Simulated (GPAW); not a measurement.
# Angle-resolved view of bilayer T-SnBr2, part 2 of 4

Aim: the bands that angle-resolved photoemission would see on bilayer T-SnBr2, and the vacuum level. Spin–orbit coupling is left out of the bands unless a step names it.

GPAW 26.7.0; DFT, PBEsol, PAW datasets of GPAW, plane waves, scalar-relativistic.

So far, gap on the k-mesh (eV): step 2 (the crystal that the slab is cut from) 1.82.

## 3. Relaxing the atoms

System of this step: SnBr2. The cell holds 6 atoms: 4 Br and 2 Sn. Its edges and angles: a = 4.330 Å, b = 4.330 Å, c = 24.906 Å, α = 90.0°, β = 90.0°, γ = 120.0°. It derives from SnBr2. How the cell was made: sheets cut from a layered crystal; 2 sheets. Regions: L1, 1 atom (1 Br); L2, 1 atom (1 Sn); L3, 1 atom (1 Br); rest, 3 atoms (2 Br and 1 Sn). Vacuum lies along c.

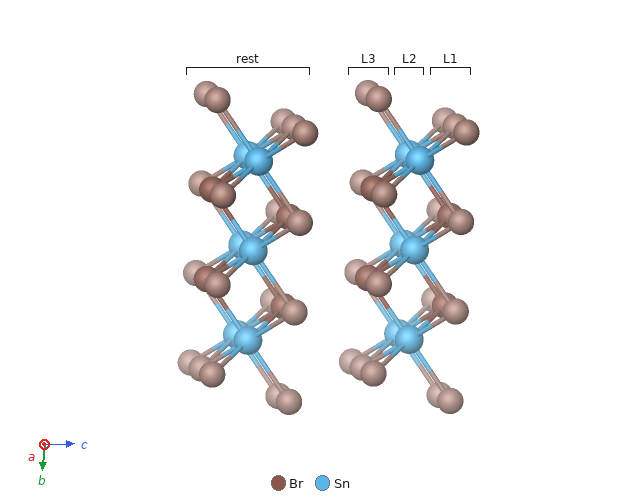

The cell of this step (bromine brown, tin blue). 1×2×1 cells are drawn. Some periodic images of atoms are drawn too.

Levels and vacuum steps follow bond lengths, so the atoms are relaxed first.

File run.py:

```python
import json
import numpy as np
from ase import Atoms
from ase.parallel import paropen
from gpaw import GPAW, PW, FermiDirac, Mixer, MixerDif, setup_paths
from ase.constraints import FixAtoms
from ase.optimize import BFGS

setup_paths.insert(0, '.')
atoms = Atoms(['Br', 'Sn', 'Br', 'Br', 'Sn', 'Br'],
              cell=[[4.32981, 0.0, 0.0], [-2.164905, 3.749725, 0.0], [0.0, 0.0, 24.905507]],
              scaled_positions=[[0.333333, 0.666667, 0.698862], [0.0, 0.0, 0.631696], [0.666667, 0.333333, 0.56453], [0.333333, 0.666667, 0.43547], [0.0, 0.0, 0.368304], [0.666667, 0.333333, 0.301138]],
              pbc=(True, True, True))
params = dict(mode=PW(420),
              xc='PBEsol',
              kpts={'size': (6, 6, 1), 'gamma': True},
              occupations=FermiDirac(0.02),
              nbands=-8,
              maxiter=200,
              txt='gs.txt',
              mixer=Mixer(0.05, 8, 80))
atoms.calc = calc = GPAW(**params)
opt = BFGS(atoms, trajectory='relax.traj', logfile='relax.log')
done = opt.run(fmax=0.03, steps=45)
atoms.get_potential_energy()
ef = calc.get_fermi_level()
nk, ns = len(calc.get_ibz_k_points()), calc.get_number_of_spins()
out = dict(free=atoms.get_potential_energy(force_consistent=True), ef=ef, nel=calc.get_number_of_electrons(), cell=atoms.cell[:], frac=atoms.get_scaled_positions(wrap=False),
           eig=[[calc.get_eigenvalues(k, s) for k in range(nk)] for s in range(ns)], forces=atoms.get_forces(apply_constraint=False), done=bool(done))
out['v'] = calc.get_electrostatic_potential().mean(axis=(0, 1))
with paropen('out.json', 'w') as f:
    json.dump(out, f, default=lambda a: a.tolist())
```

Launch:

```console
gpaw-setup -f PBEsol Br > setup.log
gpaw-setup -f PBEsol Sn > setup.log
OMP_NUM_THREADS=1 mpirun -n 4 gpaw python run.py > run.log
```

Numbers of over 12 decimals in the logs are rounded to 6 here.

Log:

```text
__  _  _
 | _ |_)|_||  |
 |__||  | ||/\| - 26.7.0

units:  Angstrom and eV
cores:  4
OpenMP: True

Versions:

Paths:

Git-hashes:

OMP_NUM_THREADS: 1

Environment variables:
  GPAW_CPUPY:          False
  GPAW_DEBUG:          False
  GPAW_MPI_BACKEND:    cgpaw
  GPAW_MPI_OPTIONS:    None
  GPAW_NO_C_EXTENSION: False
  GPAW_NO_GPU_MPI:     False
  GPAW_TRACE:          False
  GPAW_USE_GPUS:       False

Input parameters:
  mode=PW(ecut=420.0),
  kpts=MonkhorstPack(size=(6, 6, 1), gamma=True),
  maxiter=200,
  mixer=Pulay(name='pulay', nmaxold=8, beta=0.05, weight=80, sigma=0.015, g_ss=None),
  nbands=-8,
  occupations=Occupations(name='fermi-dirac', width=0.02, fixmagmom=False),
  xc=XC(name='PBEsol')

Diagonalizing LCAO Hamiltonian
Converting LCAO to pw mode

         Br

       Sn

             Br

         Br

       Sn

             Br

Atoms  # Å, Bohr magnetons
|   | symbol |         x |        y |         z |    initial magnetic moments |
|---|--------|-----------|----------|-----------|-----------------------------|
| 0 |     Br | -0.000002 | 2.499818 | 17.405512 | ( 0.0000,  0.0000,  0.0000) |
| 1 |     Sn |  0.000000 | 0.000000 | 15.732709 | ( 0.0000,  0.0000,  0.0000) |
| 2 |     Br |  2.164907 | 1.249907 | 14.059906 | ( 0.0000,  0.0000,  0.0000) |
| 3 |     Br | -0.000002 | 2.499818 | 10.845601 | ( 0.0000,  0.0000,  0.0000) |
| 4 |     Sn |  0.000000 | 0.000000 |  9.172798 | ( 0.0000,  0.0000,  0.0000) |
| 5 |     Br |  2.164907 | 1.249907 |  7.499995 | ( 0.0000,  0.0000,  0.0000) |

Unit cell  # Å
| periodic |         x |        y |         z |   lengths |     angles |
|----------|-----------|----------|-----------|-----------|------------|
|      yes |  4.329810 | 0.000000 |  0.000000 |  4.329810 |  90.000000 |
|      yes | -2.164905 | 3.749725 |  0.000000 |  4.329810 |  90.000000 |
|      yes |  0.000000 | 0.000000 | 24.905507 | 24.905507 | 120.000003 |

Number of symmetries: 2
Symmetry operations  # r_c * U_cc + t_c -> r_c
|   | kind |            matrix            |
|---|------|------------------------------|
| 0 |  E   |  1, 0, 0,  0, 1, 0,  0, 0, 1 |
| 1 |  i   | -1, 0, 0,  0,-1, 0,  0, 0,-1 |

BZ-sampling:
  Number of BZ points: 36
  Number of IBZ points: 20

  Monkhorst-Pack size: [6, 6, 1]
  Monkhorst-Pack shift: [0.083333, 0.083333, 0.0]

K-points  # in reciprocal-cell coordinates
|     |                                coordinates |     weight |
|-----|--------------------------------------------|------------|
|   0 | (  0.00000000,   0.00000000,   0.00000000) | 0.02777778 |
|   1 | (  0.00000000,   0.16666667,   0.00000000) | 0.05555556 |
|   2 | (  0.00000000,   0.33333333,   0.00000000) | 0.05555556 |
|   3 | (  0.00000000,   0.50000000,   0.00000000) | 0.02777778 |
|   4 | (  0.16666667,  -0.33333333,   0.00000000) | 0.05555556 |
|   5 | (  0.16666667,  -0.16666667,   0.00000000) | 0.05555556 |
|   6 | (  0.16666667,   0.00000000,   0.00000000) | 0.05555556 |
|   7 | (  0.16666667,   0.16666667,   0.00000000) | 0.05555556 |
|   8 | (  0.16666667,   0.33333333,   0.00000000) | 0.05555556 |
|   9 | (  0.16666667,   0.50000000,   0.00000000) | 0.05555556 |
| ... |                                            |            |
|  19 | (  0.50000000,   0.50000000,   0.00000000) | 0.02777778 |

Plane wave coefficients: 7937
Cutoff: 420.0 eV

Spin-components: 1 (collinear spins)
Bands:           36
Projectors:      32
Spin-degeneracy: 2
Datatype:        complex128

  Storage: CPU
  Wave functions: 91_434_240 bytes (22_858_560 per core)
  Projectors: 66_035_840 bytes (16_508_960 per core)

Parallelization:
  kpt:    4
  domain: 1
  band:   1

Density:
  Valence electrons: 56.0
  Components: 1
  Grid points: [ 21  21 120]
  Charge: 0.0  # |e|

Potential:
  Grid points: [ 21  21 120]

species:
  Br:
    name:    Bromine
    Z:       35.0
    valence: 7
    core:    28
    charge:  0.0  # [|e|]
    compensation charges:
      type: gauss
      rc: 0.35  # [Å]
      lmax: 2
    cutoffs:
      filter: 1.98  # [Å]
      core: 2.38  # [Å]
    projectors
    | kind |    occ | energy [eV] | rcut [Å] |
    |------|--------|-------------|----------|
    |   4s |  2.000 |     -20.120 |    1.111 |
    |   4p |  5.000 |      -7.856 |    1.111 |
    |    s |        |       7.091 |    1.111 |
    |    p |        |      19.355 |    1.111 |
    |    d |        |       0.000 |    1.111 |

    Using partial waves for Br as LCAO basis

  Sn:
    name:    Tin
    Z:       50.0
    valence: 14
    core:    36
    charge:  0.0  # [|e|]
    compensation charges:
      type: gauss
      rc: 0.38  # [Å]
      lmax: 2
    cutoffs:
      filter: 2.23  # [Å]
      core: 2.35  # [Å]
    projectors
    | kind |    occ | energy [eV] | rcut [Å] |
    |------|--------|-------------|----------|
    |   5s |  2.000 |     -10.584 |    1.201 |
    |   5p |  2.000 |      -3.711 |    1.270 |
    |   4d | 10.000 |     -25.798 |    1.185 |
    |    s |        |      16.628 |    1.201 |
    |    p |        |      23.501 |    1.270 |
    |    d |        |       1.413 |    1.185 |

    Using partial waves for Sn as LCAO basis

Reference energy: -619293.232946  # eV

eigensolver:
  PPCG
  Converge bands: occupied
  niter=2

density mixing:
  Pulay-Mixer
  Linear mixing parameters: 0.05
  Old densities: 8
  Fourier metric: weight=80, sigma=0.015

occupation numbers:
  Fermi-Dirac:
    width: 0.0200  # eV

poisson solver:
  ecut: 3360.0  # eV

xc functional:
  name: PBEsol with 2 nearest neighbor stencil

Initialization done in: 1.591 s

convergence criteria:
- Maximum [total energy] change in last 3 cyles: 0.0005 eV / valence electron
- Maximum integral of absolute [dens]ity change: 0.0001 electrons / valence electron
- Maximum integral of absolute [eigenst]ate change: 4e-08 eV^2 / valence electron
maximum number of iterations: 200

SCF iterations
|iter     |     time |      energy | eigst |  dens |
|---------|----------|-------------|-------|-------|
|iter:   1|       0s |  -20.925530 | -0.20 |       |
|iter:   2|       2s |  -20.801264 | -1.94 | -1.32 |
|iter:   3|       5s |  -20.427788 | -2.05 | -1.38 |
|iter:   4|       8s |  -20.425102 | -2.31 | -1.66 |
|iter:   5|      11s |  -20.405883c| -2.68 | -1.76 |
|iter:   6|      14s |  -20.402553c| -4.61 | -2.07 |
|iter:   7|      17s |  -20.399976c| -4.26 | -2.11 |
|iter:   8|      20s |  -20.391919c| -3.21 | -2.26 |
|iter:   9|      23s |  -20.392160c| -4.99 | -2.74 |
|iter:  10|      25s |  -20.391152c| -4.77 | -2.73 |
|iter:  11|      28s |  -20.390993c| -5.65 | -3.09 |
|iter:  12|      31s |  -20.390994c| -6.88 | -3.85 |
[...]
Gap: 1.957 eV
Transition (v -> c):
  (s=0, k=14, n=27, [0.33, 0.33, 0.00]) -> (s=0, k=0, n=28, [0.00, 0.00, 0.00])
Direct/indirect transitions are different
Direct gap: 2.283 eV
Transition at: (s=0, k=0, n=27, [0.00, 0.00, 0.00])

Forces  # eV/Ang
|        x |        y |        z |
|----------|----------|----------|
|  0.00001 | -0.00000 | -0.14228 |  # Br   0
| -0.00000 |  0.00000 |  0.00538 |  # Sn   1
| -0.00001 |  0.00000 |  0.13665 |  # Br   2
|  0.00001 | -0.00000 | -0.13665 |  # Br   3
|  0.00000 | -0.00000 | -0.00538 |  # Sn   4
| -0.00001 |  0.00000 |  0.14228 |  # Br   5

Force computation time: 0.329  # s

         Br

       Sn
             Br

         Br

       Sn

             Br

Atoms  # Å, Bohr magnetons
|   | symbol |         x |         y |         z |    initial magnetic moments |
|---|--------|-----------|-----------|-----------|-----------------------------|
| 0 |     Br | -0.000001 |  2.499817 | 17.373726 | ( 0.0000,  0.0000,  0.0000) |
| 1 |     Sn | -0.000000 |  0.000001 | 15.733939 | ( 0.0000,  0.0000,  0.0000) |
| 2 |     Br |  2.164906 |  1.249907 | 14.090432 | ( 0.0000,  0.0000,  0.0000) |
| 3 |     Br | -0.000001 |  2.499818 | 10.815075 | ( 0.0000,  0.0000,  0.0000) |
| 4 |     Sn |  0.000000 | -0.000001 |  9.171568 | ( 0.0000,  0.0000,  0.0000) |
| 5 |     Br |  2.164906 |  1.249908 |  7.531781 | ( 0.0000,  0.0000,  0.0000) |

Unit cell  # Å
| periodic |         x |        y |         z |   lengths |     angles |
|----------|-----------|----------|-----------|-----------|------------|
|      yes |  4.329810 | 0.000000 |  0.000000 |  4.329810 |  90.000000 |
|      yes | -2.164905 | 3.749725 |  0.000000 |  4.329810 |  90.000000 |
|      yes |  0.000000 | 0.000000 | 24.905507 | 24.905507 | 120.000003 |

Initialization done in: 0.547 s

convergence criteria:
- Maximum [total energy] change in last 3 cyles: 0.0005 eV / valence electron
- Maximum integral of absolute [dens]ity change: 0.0001 electrons / valence electron
- Maximum integral of absolute [eigenst]ate change: 4e-08 eV^2 / valence electron
maximum number of iterations: 200

SCF iterations
|iter     |     time |      energy | eigst |  dens |
|---------|----------|-------------|-------|-------|
|iter:   1|      58s |  -20.431204 | -2.88 |       |
|iter:   2|      61s |  -20.420300 | -4.21 | -2.29 |
|iter:   3|      64s |  -20.408998c| -3.70 | -2.42 |
|iter:   4|      67s |  -20.403684c| -4.09 | -2.67 |
|iter:   5|      70s |  -20.403102c| -4.82 | -3.08 |
|iter:   6|      73s |  -20.402515c| -4.86 | -3.02 |
|iter:   7|      76s |  -20.402484c| -6.68 | -3.26 |
|iter:   8|      79s |  -20.402425c| -6.12 | -3.36 |
|iter:   9|      82s |  -20.402424c| -7.87c| -3.90 |
|iter:  10|      84s |  -20.402421c| -7.21 | -3.98 |
|iter:  11|      86s |  -20.402421c| -8.24c| -4.75c|

Converged in 11 steps
SCF loop duration: 29.954 s (2.723 s/step)
Energy contributions relative to reference atoms: (reference = -619293.232946)

Energy contributions:
  Kinetic:          30.086467
  Coulomb:         -32.463783
  Zero:             -0.032772
  External:          0.000000
  Xc:              -17.992333
  Entropy:          -0.000000
  Spinorbit:         0.000000
  ----------------------------
  Free energy:     -20.402421
  Extrapolated:    -20.402421

dipole moment: (-0.000048, -0.000083, -0.000553)  # |e|*Ang

Fermi level: -0.940
Eigenvalues  # (at kpt = [0.000, 0.000, 0.000])
| band index |      eig [eV] | occ [0-2] |
|------------|---------------|-----------|
[...]
|        ... |               |           |
[...]
Gap: 1.886 eV
Transition (v -> c):
  (s=0, k=14, n=27, [0.33, 0.33, 0.00]) -> (s=0, k=0, n=28, [0.00, 0.00, 0.00])
Direct/indirect transitions are different
Direct gap: 2.288 eV
Transition at: (s=0, k=0, n=27, [0.00, 0.00, 0.00])

Forces  # eV/Ang
|        x |        y |        z |
|----------|----------|----------|
|  0.00000 | -0.00000 | -0.03350 |  # Br   0
|  0.00000 | -0.00000 | -0.00501 |  # Sn   1
| -0.00000 |  0.00000 |  0.03379 |  # Br   2
|  0.00000 | -0.00000 | -0.03379 |  # Br   3
| -0.00000 |  0.00000 |  0.00501 |  # Sn   4
| -0.00000 |  0.00000 |  0.03350 |  # Br   5

Force computation time: 0.330  # s

         Br

       Sn
             Br

         Br

       Sn

             Br

Atoms  # Å, Bohr magnetons
|   | symbol |         x |         y |         z |    initial magnetic moments |
|---|--------|-----------|-----------|-----------|-----------------------------|
| 0 |     Br | -0.000000 |  2.499817 | 17.364374 | ( 0.0000,  0.0000,  0.0000) |
| 1 |     Sn | -0.000000 |  0.000001 | 15.734175 | ( 0.0000,  0.0000,  0.0000) |
| 2 |     Br |  2.164905 |  1.249908 | 14.099444 | ( 0.0000,  0.0000,  0.0000) |
| 3 |     Br | -0.000000 |  2.499817 | 10.806063 | ( 0.0000,  0.0000,  0.0000) |
| 4 |     Sn |  0.000000 | -0.000001 |  9.171332 | ( 0.0000,  0.0000,  0.0000) |
| 5 |     Br |  2.164905 |  1.249908 |  7.541133 | ( 0.0000,  0.0000,  0.0000) |

Unit cell  # Å
| periodic |         x |        y |         z |   lengths |     angles |
|----------|-----------|----------|-----------|-----------|------------|
|      yes |  4.329810 | 0.000000 |  0.000000 |  4.329810 |  90.000000 |
|      yes | -2.164905 | 3.749725 |  0.000000 |  4.329810 |  90.000000 |
|      yes |  0.000000 | 0.000000 | 24.905507 | 24.905507 | 120.000003 |

Initialization done in: 0.541 s

convergence criteria:
- Maximum [total energy] change in last 3 cyles: 0.0005 eV / valence electron
- Maximum integral of absolute [dens]ity change: 0.0001 electrons / valence electron
- Maximum integral of absolute [eigenst]ate change: 4e-08 eV^2 / valence electron
maximum number of iterations: 200

SCF iterations
|iter     |     time |      energy | eigst |  dens |
|---------|----------|-------------|-------|-------|
|iter:   1|      89s |  -20.405765c| -3.88 |       |
|iter:   2|      92s |  -20.404731c| -5.23 | -2.80 |
|iter:   3|      95s |  -20.403650c| -4.72 | -2.93 |
|iter:   4|      98s |  -20.403133c| -5.09 | -3.17 |
|iter:   5|     101s |  -20.403084c| -6.02 | -3.58 |
|iter:   6|     104s |  -20.403026c| -5.99 | -3.54 |
|iter:   7|     106s |  -20.403022c| -7.52c| -3.76 |
|iter:   8|     109s |  -20.403017c| -7.01 | -3.91 |
|iter:   9|     111s |  -20.403017c| -7.67c| -4.43c|

Converged in 9 steps
SCF loop duration: 24.016 s (2.668 s/step)
Energy contributions relative to reference atoms: (reference = -619293.232946)

Energy contributions:
  Kinetic:          30.846193
  Coulomb:         -33.070159
  Zero:             -0.034967
  External:          0.000000
  Xc:              -18.144083
  Entropy:          -0.000000
  Spinorbit:         0.000000
  ----------------------------
  Free energy:     -20.403017
  Extrapolated:    -20.403017

dipole moment: (-0.000129, -0.000224, -0.001488)  # |e|*Ang

Fermi level: -0.940
Eigenvalues  # (at kpt = [0.000, 0.000, 0.000])
| band index |      eig [eV] | occ [0-2] |
|------------|---------------|-----------|
[...]
|        ... |               |           |
[...]
|         28 |        -0.309 |     0.000 |
|         29 |        -0.196 |     0.000 |
|         30 |         1.280 |     0.000 |
|         31 |         1.280 |     0.000 |
|         32 |         1.338 |     0.000 |
|         33 |         1.338 |     0.000 |
|         34 |         3.629 |     0.000 |
|         35 |         3.759 |     0.000 |

Gap: 1.864 eV
Transition (v -> c):
  (s=0, k=14, n=27, [0.33, 0.33, 0.00]) -> (s=0, k=0, n=28, [0.00, 0.00, 0.00])
Direct/indirect transitions are different
Direct gap: 2.290 eV
Transition at: (s=0, k=0, n=27, [0.00, 0.00, 0.00])

Forces  # eV/Ang
|        x |        y |        z |
|----------|----------|----------|
|  0.00000 | -0.00000 | -0.00592 |  # Br   0
|  0.00000 |  0.00000 | -0.01266 |  # Sn   1
| -0.00000 |  0.00000 |  0.00108 |  # Br   2
|  0.00000 | -0.00000 | -0.00108 |  # Br   3
| -0.00000 | -0.00000 |  0.01266 |  # Sn   4
| -0.00000 |  0.00000 |  0.00592 |  # Br   5

Force computation time: 0.328  # s
```

The job ended after 2 min (4 MPI ranks of Arm Neoverse V1, shared host; 7.9 min of CPU time).

Relaxation path:

```
step  energy less that of the first step (eV)  largest force (eV/Å)
   1                                   0.0000                0.1528
   2                                  -0.0012                0.1423
   3                                  -0.0114                0.0338
   4                                  -0.0120                0.0127
```

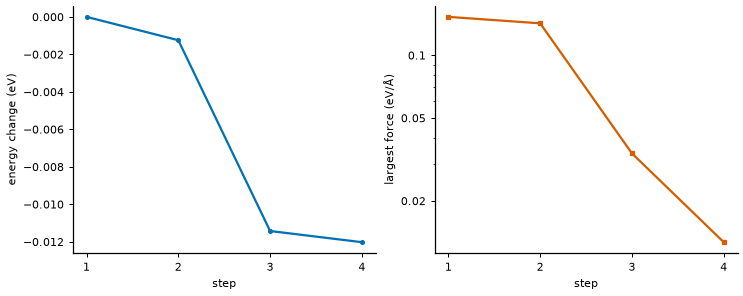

Energy and largest force along the relaxation.

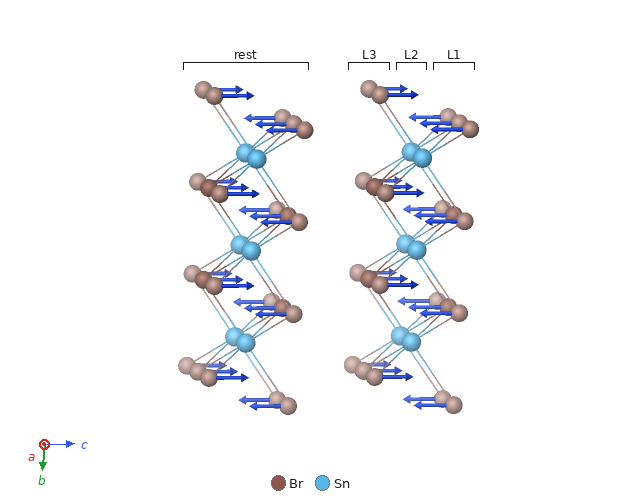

Displacements in the relaxation, exaggerated; the longest in the cell stands for 0.04 Å. 1×2×1 cells are drawn. Some periodic images of atoms are drawn too.

The atoms that moved most (Å):

```
atom     dx     dy      dz  length
 Br1  0.000  0.000  -0.041   0.041
 Br6  0.000  0.000   0.041   0.041
 Br4  0.000  0.000  -0.040   0.040
 Br3  0.000  0.000   0.040   0.040
```

Final coordinates:

```xyz
6
Lattice="4.3298 0.0000 0.0000 -2.1649 3.7497 0.0000 0.0000 0.0000 24.9055" Properties=species:S:1:pos:R:3
Br    0.0000    2.4998   17.3644
Sn    0.0000    0.0000   15.7342
Br    2.1649    1.2499   14.0994
Br    0.0000    2.4998   10.8061
Sn    0.0000    0.0000    9.1713
Br    2.1649    1.2499    7.5411
```

Numbers from this step:

| Property | Result |
| --- | --- |
| free energy | -20.40 eV |
| Fermi energy | -0.9396 eV |
| gap on the k-mesh | 1.864 eV |
| ionisation potential, upper face | 6.277 eV |
| upper vacuum level less the lowest empty level (Kohn–Sham affinity) | 4.413 eV |
| ionisation potential, lower face | 6.277 eV |

The relaxation ends 2.0 meV an atom lower, with a reported largest force of 0.013 eV/Å.

(Continued in part 3 of 4.)

[Logs are printed without paths, hosts, clocks, repeated set-up lines and the standing remarks that a program may print on its own settings, such as how far it seeks lower states.]

[Hosts, paths, dates, database ids (printed as entryN), source tags and the programs' standing remarks are cut or masked in the printed files.]

[Maps of the electrostatic potential energy from the unnamed code leave out the sawtooth potential of an applied field or a dipole correction, so their vacuum need not be flat; work functions include it.]
